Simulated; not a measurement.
# Band gap of BiPO4 (P2_1/m) from density functionals to GW

What gap does each level of theory give for BiPO4 (P2_1/m), and in what time?

Program: an electronic-structure code. Level of theory: density functionals, hybrids and G0W0, plane waves, PAW. Results are calculated unless marked as measured.

### Step 1. Starting point

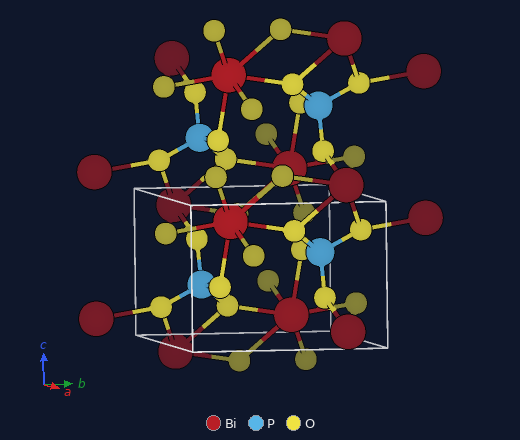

Start, viewed slightly off an axis; bismuth red, phosphorus blue, oxygen yellow. 1×1×2 cells are drawn. Some periodic images of atoms are drawn too.

Geometry: measured cell, ions relaxed with r2SCAN. The runs that relaxed it are not among those shown. Spin-orbit coupling is left out unless a step names it.

The logs state that the PAW files were generated under PBE.

### Step 2. LDA on the 6×4×6 mesh

This step: DFT, LDA, plane waves, PAW; PAW set soft_1.

Contents of input.yaml:

```yaml
crystal:
  lattice:
    - [4.709, 0.0, 0.0]
    - [0.0, 7.073, 0.0]
    - [-0.5294454425, 0.0, 4.8421409029]
  atoms:
    - { symbol: Bi, position: [0.1649166619, 0.75, 0.1375081822] }
    - { symbol: Bi, position: [0.8350833381, 0.25, 0.8624918178] }
    - { symbol: P, position: [0.3079813141, 0.25, 0.3742077107] }
    - { symbol: P, position: [0.6920186859, 0.75, 0.6257922893] }
    - { symbol: O, position: [0.2369304934, 0.25, 0.6770108465] }
    - { symbol: O, position: [0.7630695066, 0.75, 0.3229891535] }
    - { symbol: O, position: [0.365178234, 0.75, 0.6061505741] }
    - { symbol: O, position: [0.634821766, 0.25, 0.3938494259] }
    - { symbol: O, position: [0.1753072584, 0.4203437256, 0.2096047843] }
    - { symbol: O, position: [0.8246927416, 0.9203437256, 0.7903952157] }
    - { symbol: O, position: [0.8246927416, 0.5796562744, 0.7903952157] }
    - { symbol: O, position: [0.1753072584, 0.0796562744, 0.2096047843] }
kpoints:
  mp_grid: { grid: [6, 4, 6] }
  band_path:
    path:
      - [0.0, 0.0, 0.0]
      - [0.0, 0.5, 0.0]
      - [0.0, 0.5, 0.5]
      - [0.0, 0.0, 0.5]
      - [-0.5, 0.0, 0.5]
      - [-0.5, 0.5, 0.5]
      - [-0.5, 0.5, 0.0]
      - [-0.5, 0.0, 0.0]
      - [0.0, 0.45, 0.5]
    npoints: 1
hamiltonian:
  xc: lda
  pseudopotentials: { kind: paw, paw: { folder: soft_1 }, xc_functional: pbe }
scf:
  occupations: { method: fixed }
  n_extra_bands: 8
output:
  eigenvalues: true
  forces: true
  stress: true
```

Started as:

```
> dft run input.yaml --threads 3 --pin off --max-ram 92160MiB --backend cuda --events-out ev --progress --plain --runs-dir out --devices 1 --max-vram 13GiB
```

Numbers of over 12 decimals in the logs are rounded to 6 here.

What it wrote:

```text
scf.n_extra_bands = 8 over 44 filled bands (N_el = 88.0): the run solves 52 bands
GPUs: using 1 of 1 available (devices: 1).
Engine: dft, x86_64-unknown-linux-gnu
Pseudopotentials: kind: paw
Pseudopotential: Bi, paw, valence charge 15, recommended cutoff 420 eV (normal), soft_1/Bi.paw
Pseudopotential: P, paw, valence charge 5, recommended cutoff 420 eV (normal), soft_1/P.paw
Pseudopotential: O, paw, valence charge 6, recommended cutoff 420 eV (normal), soft_1/O.paw
Functional definition: SPW92
  exchange = slater_x
  correlation = pw_c
device memory: the entry about to start is reckoned to put 3.6 GiB on a device that reports 40.2 GiB free (of which the cap on the GPU budget leaves the run 13.0 GiB)
GPU FFT provider: cuFFT
GPU libraries: cuBLAS 13.8.2, cuFFT 12.4.0, cuSOLVER 12.3.4
Crystal: 12 atoms, lattice volume = 161.276 Å³
Basis set: ecut = 420 eV, 3135 PW (Γ)
Bands: 52, of which v1, the nominal top of the filled ones, is band 44 counted from 1 (43 counted from 0)
Symmetry: 4 space group operations
Space group: P21/m (ITA 11), of the structure as read, at distance tolerance 5.4e-5 Å
k-points: 60 of 144
Non-local potential: Bi, projectors of the file, l = 0: 2, l = 1: 2, l = 2: 2, l = 3: 1
Non-local potential: P, projectors of the file, l = 0: 2, l = 1: 2, l = 2: 1
Non-local potential: O, projectors of the file, l = 0: 2, l = 1: 2, l = 2: 1
PAW form: soft (Blöchl's): semilocal exchange-correlation on the pseudo side does not see the compensation charge
PAW frozen core: Bi, regenerated for the run's functional, and the local potential with it (the file was generated under x = pbe(κ = 0.804, μ = 0.219515), c = pbe(β = 0.066725))
PAW frozen core: P, regenerated for the run's functional, and the local potential with it (the file was generated under x = pbe(κ = 0.804, μ = 0.219515), c = pbe(β = 0.066725))
PAW frozen core: O, regenerated for the run's functional, and the local potential with it (the file was generated under x = pbe(κ = 0.804, μ = 0.219515), c = pbe(β = 0.066725))
PAW one-centre angular grid: Bi, 590 points (default); XC on 64 Gauss nodes
PAW one-centre angular grid: P, 110 points (default); XC on 64 Gauss nodes
PAW one-centre angular grid: O, 110 points (default); XC on 64 Gauss nodes
Initial density: superposition of atomic densities (chi_scale 0.1, normalization cell, long waves kept (reshape's long-wave potential 0.06 eV rms))
Initial wavefunctions: pseudopotential atomic-orbital guess
GPU buffer pool allocated for 55296 grid points (all kernels)
GPU transforms: local potential and band sums: pruned to the plane-wave sphere, on 32×48×36
Functional: x = slater, c = lda
SCF iter   1: F=—  HF=-30076.011525 eV  |F-HF|=—  |Δ(HF+E_count)|=         —  Δρ=8.24e-2  dr2=9.42e0  ethr=3.10e-3  ⟨swp⟩=5.1  Hψ=12562  notcnv=0  defer=223
preconditioner: auto → Resta (q_TF=auto, 2.466 Å⁻¹)  ε∞=3.5  [insulator: Δε(μ)=4.398 eV  Ē_g=17.289 eV  n_scr=36 (ndim 8)  ℏωp=27.4 eV  f_vac=0.023  ε∞_Penn≈3.5]
SCF iter   2: F=—  HF=-30073.659771 eV  |F-HF|=—  |Δ(HF+E_count)|=    2.35e0  Δρ=3.54e-2  dr2=9.74e-1  ethr=3.10e-3  ⟨swp⟩=3.6  Hψ=7387  notcnv=0  defer=345
SCF iter   3: F=—  HF=-30073.459620 eV  |F-HF|=—  |Δ(HF+E_count)|=   2.00e-1  Δρ=1.48e-2  dr2=2.36e-1  ethr=1.11e-3  ⟨swp⟩=3.6  Hψ=5851  notcnv=0  defer=352
SCF iter   4: F=—  HF=-30073.418892 eV  |F-HF|=—  |Δ(HF+E_count)|=   4.07e-2  Δρ=2.56e-3  dr2=7.12e-3  ethr=2.68e-4  ⟨swp⟩=4.0  Hψ=5853  notcnv=0  defer=360
SCF iter   5: F=—  HF=-30073.419021 eV  |F-HF|=—  |Δ(HF+E_count)|=   1.29e-4  Δρ=7.59e-4  dr2=8.89e-4  ethr=8.09e-6  ⟨swp⟩=3.7  Hψ=6153  notcnv=0  defer=360
SCF iter   6: F=—  HF=-30073.419052 eV  |F-HF|=—  |Δ(HF+E_count)|=   3.08e-5  Δρ=6.46e-4  dr2=5.19e-4  ethr=1.01e-6  ⟨swp⟩=2.6  Hψ=5178  notcnv=0  defer=359
SCF iter   7: F=—  HF=-30073.419001 eV  |F-HF|=—  |Δ(HF+E_count)|=   5.08e-5  Δρ=1.19e-4  dr2=1.89e-5  ethr=5.90e-7  ⟨swp⟩=2.3  Hψ=4880  notcnv=0  defer=355
SCF iter   8: F=—  HF=-30073.419357 eV  |F-HF|=—  |Δ(HF+E_count)|=   3.55e-4  Δρ=2.50e-5  dr2=1.16e-6  ethr=2.14e-8  ⟨swp⟩=3.3  Hψ=5778  notcnv=0  defer=303
SCF iter   9: F=-30073.419357 eV  HF=-30073.419357 eV  |F-HF|=3.69e-8  |Δ(HF+E_count)|=   5.45e-7  Δρ=7.88e-6  dr2=8.34e-8  ethr=1.14e-10  ⟨swp⟩=18.9  Hψ=21418  notcnv=0
SCF 1 converged in 9 iterations: F = -30073.419357 eV  dr2 = 8.34e-8
[...]
device memory: the entry about to start is reckoned to put 2.4 GiB on a device that reports 56.2 GiB free (of which the cap on the GPU budget leaves the run 13.0 GiB)
NSCF: frozen V_eff on 9 k-points
SCF converged after 9 iterations
Free energy (F): -30073.419357 eV
Harris-Foulkes:  -30073.419357 eV  (|F-HF|=3.69e-8)
Internal energy: -30073.419357 eV  (E = F + TS)
E sigma→0 (E₀):  -30073.419357 eV
Fermi energy:    6.172231 eV
--- Per-component energies (eV) ---
  E_band       = -367.190990
  E_kinetic    = 2012.419630
  E_local      = -5927.769773  (includes V_loc(G=0)·N_el)
  E_nonlocal   = 1325.934642
  E_hartree    = 2149.960592
  E_xc         = -1017.219781
  E_vxc        = -1119.828092  (∫ρ·V_xc dr)
  E_paw        = -22971.691645  (= ΣΔE_a)
  E_vpaw       = -957.870010  (= ΣTr[D̂ρ^β])
  E_aug_tail   = 0.006803  (compensation charges beyond the density's cutoff)
  E_ewald      = -5646.060259
  E_core_change = 1.000433  (= ΣΔE_core)
  E_smearing   = -0.000000  (= −TS)
  E_closure    = 0.000000  (closes the sum)
  Σ components = -30073.419357   (vs F -30073.419357, Δ=0.00e0)
--- Forces (eV/Å), atoms counted from 1 ---
  atom   1  Bi    -0.14240444     0.00000000     0.02592049
  atom   2  Bi     0.14240444     0.00000000    -0.02592049
  atom   3  P     -0.04339556     0.00000000     0.02045450
  atom   4  P      0.04339556     0.00000000    -0.02045450
  atom   5  O     -0.00175042     0.00000000     0.10806919
  atom   6  O      0.00175042     0.00000000    -0.10806919
  atom   7  O     -0.10700181     0.00000000    -0.05835174
  atom   8  O      0.10700181     0.00000000     0.05835174
  atom   9  O     -0.10027100     0.08406105    -0.16376091
  atom  10  O      0.10027100     0.08406105     0.16376091
  atom  11  O      0.10027100    -0.08406105     0.16376091
  atom  12  O     -0.10027100    -0.08406105    -0.16376091
  max |Σ_I F_I| component: 1.39e-17 eV/Å
--- Stress (GPa, compression-positive) ---
       -2.720788       0.000000      -0.768307
        0.000000      -2.375482       0.000000
       -0.768308       0.000000      -3.441227
  P = ⅓ Tr σ = -2.8458 GPa (-28.458 kbar)
--- Band table (eV; the first three rows and the last of 60) ---
  k-point 0: bands = [... 40 lower, 5.1150, 5.1232, 5.2354, 5.5684, 11.0379, 11.5414, 12.1962, 12.3082, ... 4 higher]
  k-point 1: bands = [... 40 lower, 5.1137, 5.2157, 5.3557, 5.5555, 11.0084, 11.6072, 11.8615, 12.0278, ... 4 higher]
  k-point 2: bands = [... 40 lower, 5.3625, 5.5152, 5.5553, 5.6826, 10.5215, 11.0952, 11.6950, 11.7492, ... 4 higher]
  k-point 59: bands = [... 40 lower, 5.7357, 5.7357, 5.8199, 5.8199, 11.0523, 11.0523, 11.4240, 11.4240, ... 4 higher]
```

Elapsed: 16 s, on 1 × NVIDIA H100 80GB HBM3 (shared by 6 runs) with 3 threads of AMD EPYC 7R13 (Zen 3), shared host; peak memory 0.97 GiB; 25 s of CPU time.

Numbers from this step:

| Property | Result |
| --- | --- |
| pressure | -2.846 GPa |
| gap | 3.858 eV |
| valence top at | k = (0.000, 0.450, 0.500) |
| conduction bottom at | B |
| least direct gap | 4.123 eV |

Over mesh and listed points the gap is 3.858 eV, from k = (0.000, 0.450, 0.500) to k = (0.000, 0.000, 0.500). The least direct gap found is 4.123 eV, at k = (0.000, 0.000, 0.500).

### Step 3. r2SCAN on the 6×4×6 mesh

Levels along a band path and on the mesh show where this functional puts the band edges.

This step: DFT, r2SCAN, plane waves, PAW; PAW set soft_1.

Changes to input.yaml since step 2:

```diff
@@ -26,13 +26,15 @@
       - [0.0, 0.0, 0.5]
+      - [0.0, 0.0, 0.0]
       - [-0.5, 0.0, 0.5]
       - [-0.5, 0.5, 0.5]
+      - [0.0, 0.5, 0.0]
       - [-0.5, 0.5, 0.0]
       - [-0.5, 0.0, 0.0]
-      - [0.0, 0.45, 0.5]
-    npoints: 1
+      - [0.0, 0.0, 0.0]
+    npoints: 10
 hamiltonian:
-  xc: lda
-  pseudopotentials: { kind: paw, paw: { folder: soft_1 }, xc_functional: pbe }
+  xc: r2scan
+  pseudopotentials: { kind: paw, paw: { folder: soft_1 } }
 scf:
-  occupations: { method: fixed }
+  occupations: { method: fermi_dirac, width: 0.02 }
   n_extra_bands: 8
@@ -42 +44,5 @@
   stress: true
+  write_density: true
+  write_potential: true
+  elf: true
+  volumetric_format: npy
```

What it wrote:

```text
[...]
GPUs: using 1 of 1 available (devices: 1).
[...]
GPU FFT provider: cuFFT
GPU libraries: cuBLAS 13.8.2, cuFFT 12.4.0, cuSOLVER 12.3.4
Crystal: 12 atoms, lattice volume = 161.276 Å³
Basis set: ecut = 500 eV, 4095 PW (Γ), exchange–correlation on 144×216×144 points (64 copies of the dense FFT grid, shifted against one another)
Bands: 52, of which v1, the nominal top of the filled ones, is band 44 counted from 1 (43 counted from 0)
Symmetry: 4 space group operations
[...]
k-points: 60 of 144
[...]
GPU buffer pool allocated for 69984 grid points (all kernels)
[...]
SCF iter   1: F=—  HF=-30899.397767 eV  |F-HF|=—  |Δ(HF+E_count)|=         —  Δρ=9.27e-2  dr2=1.23e1  dr2_τ=1.80e0  ethr=3.10e-3  ⟨swp⟩=9.8  Hψ=14878  notcnv=0
[...]
atom   7  O      0.00034284     0.00000000     0.00144518
  atom   8  O     -0.00034284     0.00000000    -0.00144518
  atom   9  O      0.00066847    -0.00109542    -0.00098776
  atom  10  O     -0.00066847    -0.00109542     0.00098776
  atom  11  O     -0.00066847     0.00109542     0.00098776
  atom  12  O      0.00066847     0.00109542    -0.00098776
  max |Σ_I F_I| component: 2.17e-19 eV/Å
--- Stress (GPa, compression-positive) ---
        0.458909       0.000000      -0.341274
        0.000000       0.999496       0.000000
       -0.341274       0.000000       0.256818
  P = ⅓ Tr σ = 0.5717 GPa (5.717 kbar)
--- Band table (eV; the first three rows and the last of 60) ---
  k-point 0: bands = [... 40 lower, 5.0534, 5.0625, 5.1677, 5.5028, 11.7995, 12.2598, 12.8821, 13.0884, ... 4 higher]
  k-point 1: bands = [... 40 lower, 5.0973, 5.1493, 5.2921, 5.4845, 11.7640, 12.3110, 12.5810, 12.7149, ... 4 higher]
  k-point 2: bands = [... 40 lower, 5.3158, 5.4394, 5.5961, 5.6115, 11.2339, 11.7930, 12.3861, 12.4732, ... 4 higher]
  k-point 59: bands = [... 40 lower, 5.7406, 5.7406, 5.7843, 5.7843, 11.7373, 11.7373, 12.1166, 12.1166, ... 4 higher]
[key lines of the parts left out:]
SCF converged after 9 iterations
Free energy (F): -30897.955784 eV
Fermi energy:    8.495051 eV
```

Elapsed: 19 s, on 1 × NVIDIA H100 80GB HBM3 (shared by 6 runs) with 3 threads; peak memory 1.3 GiB.

This step gave:

```
pressure             : 0.5717 GPa
filled bands         : 44
gap                  : 4.503 eV
valence top at       : k = (0.000, 0.450, 0.500)
conduction bottom at : B
least direct gap     : 4.773 eV
```

Over mesh and path the gap is 4.503 eV, from k = (0.000, 0.450, 0.500) to k = (0.000, 0.000, 0.500). The least direct gap found is 4.773 eV, at k = (0.000, 0.000, 0.500). On the 6×4×6 mesh alone the same run gives 4.506 eV, so that mesh misses an edge of r2SCAN: 4.506 − 4.503 = +0.003 eV. r2SCAN against LDA: 4.503 − 3.858 = +0.645 eV. The runs also differ in plane-wave cutoff (420 eV and 500 eV), so how much of this comes from the functional alone is not known.

### Step 4. r2SCAN+SOC on the 6×4×6 mesh

This run has two-component orbitals with spin-orbit coupling.

This step: DFT, r2SCAN with spin-orbit coupling, plane waves, PAW; PAW set soft_1.

Changes to input.yaml since step 3:

```diff
@@ -26,16 +26,17 @@
       - [0.0, 0.0, 0.5]
-      - [0.0, 0.0, 0.0]
       - [-0.5, 0.0, 0.5]
       - [-0.5, 0.5, 0.5]
-      - [0.0, 0.5, 0.0]
       - [-0.5, 0.5, 0.0]
       - [-0.5, 0.0, 0.0]
-      - [0.0, 0.0, 0.0]
-    npoints: 10
+      - [0.0, 0.45, 0.5]
+    npoints: 1
 hamiltonian:
   xc: r2scan
-  pseudopotentials: { kind: paw, paw: { folder: soft_1 } }
+  pseudopotentials: { kind: paw_fr, paw: { folder: soft_1 } }
 scf:
-  occupations: { method: fermi_dirac, width: 0.02 }
-  n_extra_bands: 8
+  occupations: { method: fixed }
+  n_extra_bands: 16
+magnetization:
+  noncollinear: true
+  spin_orbit: true
 output:
@@ -44,5 +45 @@
   stress: true
-  write_density: true
-  write_potential: true
-  elf: true
-  volumetric_format: npy
```

What it wrote:

```text
[...]
GPUs: using 1 of 1 available (devices: 1).
[...]
non-collinear run that drives no moment, with spin-orbit: no starting moment large enough to seed its density (crystal.atoms[].spin), no starting occupations that ask for one, no magnetisation constraint and no magnetic field, so the semilocal B_xc is pinned to zero
[...]
k-point 1: bands = [... 84 lower, 5.2497, 5.2497, 5.4377, 5.4377, 10.7955, 10.7955, 11.0468, 11.0468, ... 12 higher]
  k-point 2: bands = [... 84 lower, 5.5444, 5.5444, 5.5876, 5.5876, 10.4182, 10.4182, 10.7625, 10.7625, ... 12 higher]
  k-point 59: bands = [... 84 lower, 5.7644, 5.7644, 5.7644, 5.7644, 10.4875, 10.4875, 10.4875, 10.4875, ... 12 higher]
[key lines of the parts left out:]
SCF converged after 10 iterations
Magnetization: |M| = 0.0000 μB,  M = (+0.0000, +0.0000, +0.0000) μB
Free energy (F): -30828.256772 eV
Fermi energy:    6.204379 eV
P = ⅓ Tr σ = 0.7377 GPa (7.377 kbar)
```

Elapsed: 32 s, on 1 × NVIDIA H100 80GB HBM3 (shared by 6 runs) with 3 threads; peak memory 1.3 GiB; 65 s of CPU time.

Numbers from this step:

* pressure: 0.7377 GPa
* gap: 3.859 eV
* valence top at: k = (0.000, 0.450, 0.500)
* conduction bottom at: B
* least direct gap: 3.980 eV

Over mesh and listed points the gap is 3.859 eV, from k = (0.000, 0.450, 0.500) to k = (0.000, 0.000, 0.500). The least direct gap found is 3.980 eV, at k = (0.000, 0.450, 0.500). On the 6×4×6 mesh alone the same run gives 3.866 eV, so that mesh misses an edge of r2SCAN+SOC: 3.866 − 3.859 = +0.007 eV. r2SCAN+SOC against r2SCAN: 3.859 − 4.503 = −0.644 eV, with the same mesh, set of files (read in its fully relativistic form for the spin-orbit run) and cutoff, and both edges at the same k points. The spin-orbit run sees mesh and listed points alone, so its gap is an upper bound: the coupling can move an edge off these points, and the change over the zone, its sign included where it is small, is not known.

### Step 5. HSE06 on the 4×2×4 mesh

HSE06 mixes in a quarter of exact exchange at short range.

This step: DFT, HSE06, plane waves, PAW; PAW set soft_1.

Changes to input.yaml since step 4:

```diff
@@ -19,3 +19,3 @@
 kpoints:
-  mp_grid: { grid: [6, 4, 6] }
+  mp_grid: { grid: [4, 2, 4] }
   band_path:
@@ -33,13 +33,8 @@
 hamiltonian:
-  xc: r2scan
-  pseudopotentials: { kind: paw_fr, paw: { folder: soft_1 } }
+  xc: hse06
+  pseudopotentials: { kind: paw, paw: { folder: soft_1 } }
 scf:
   occupations: { method: fixed }
-  n_extra_bands: 16
-magnetization:
-  noncollinear: true
-  spin_orbit: true
+  n_extra_bands: 8
 output:
   eigenvalues: true
-  forces: true
-  stress: true
```

What it wrote:

```text
[...]
GPUs: using 1 of 1 available (devices: 1).
[...]
davidson cushion auto → on  (no smearing: the cushion is to keep the highest requested band from converging to the state above it; pin scf.eigensolver.cushion to override)
[...]
GPU FFT provider: cuFFT
GPU libraries: cuBLAS 13.8.2, cuFFT 12.4.0, cuSOLVER 12.3.4
Crystal: 12 atoms, lattice volume = 161.276 Å³
Basis set: ecut = 420 eV, 3135 PW (Γ)
[...]
Fermi energy:    5.682723 eV
[...]
--- Band table (eV; the first three rows and the last of 20) ---
  k-point 0: bands = [... 40 lower, 4.1982, 4.2471, 4.3379, 4.6835, 12.0133, 12.5450, 13.1764, 13.3677, ... 4 higher]
  k-point 1: bands = [... 40 lower, 4.4194, 4.5619, 4.6533, 4.6621, 11.8060, 12.3224, 12.7986, 12.8245, ... 4 higher]
  k-point 2: bands = [... 40 lower, 4.7328, 4.8851, 5.2789, 5.3837, 10.9336, 11.7666, 12.4812, 12.7694, ... 4 higher]
  k-point 19: bands = [... 40 lower, 4.9156, 4.9156, 5.1940, 5.1940, 11.9791, 11.9791, 12.3782, 12.3782, ... 4 higher]
[key lines of the parts left out:]
Free energy (F): -30859.111312 eV
```

Elapsed: 56 s, on 1 × NVIDIA H100 80GB HBM3 (shared by 6 runs) with 3 threads; peak memory 1.5 GiB.

This step gave:

```
gap                     : 5.249 eV
valence top at          : k = (0.000, 0.450, 0.500)
conduction bottom at    : B
least direct gap        : 5.550 eV
exact-exchange fraction : 0.25
```

Over mesh and listed points the gap is 5.249 eV, from k = (0.000, 0.450, 0.500) to k = (0.000, 0.000, 0.500). The least direct gap found is 5.550 eV, at k = (0.000, 0.000, 0.500). On the 4×2×4 mesh alone the same run gives 5.251 eV, so that mesh misses an edge of HSE06: 5.251 − 5.249 = +0.002 eV. HSE06 against LDA: 5.249 − 3.858 = +1.391 eV. The runs also differ in mesh (6×4×6 and 4×2×4), so how much of this comes from the functional alone is not known.

(Part 1 of 2 ends here.)

[Paths, hosts, dates, memory and timing lines, banners, echoed tables and standing remarks are left out of the program output.]

[Logs are printed without paths, hosts, clocks, repeated set-up lines and the standing remarks that a program may print on its own settings, such as how far it seeks lower states.]

[Runs of the session that timed out or met a known fault of the program may be left out.]

[Cells called generated may have been cut or substituted from an entry of the Crystallography Open Database or the Materials Project.]

[Hosts, paths, dates, database ids (printed as entryN), source tags and the programs' standing remarks are cut or masked in the printed files.]

[Where an RPA ε∞ is given, it is that of the G0W0 mesh and is not shown converged in it. Names of k-points follow the symmetry that the program found, which can be lower than the space group named. Band edges on a path are those of the sampled points; other points can move an edge, and change direct to indirect where valleys lie close.]

[Hybrid gaps are those of their k-mesh and are not shown converged in it.]
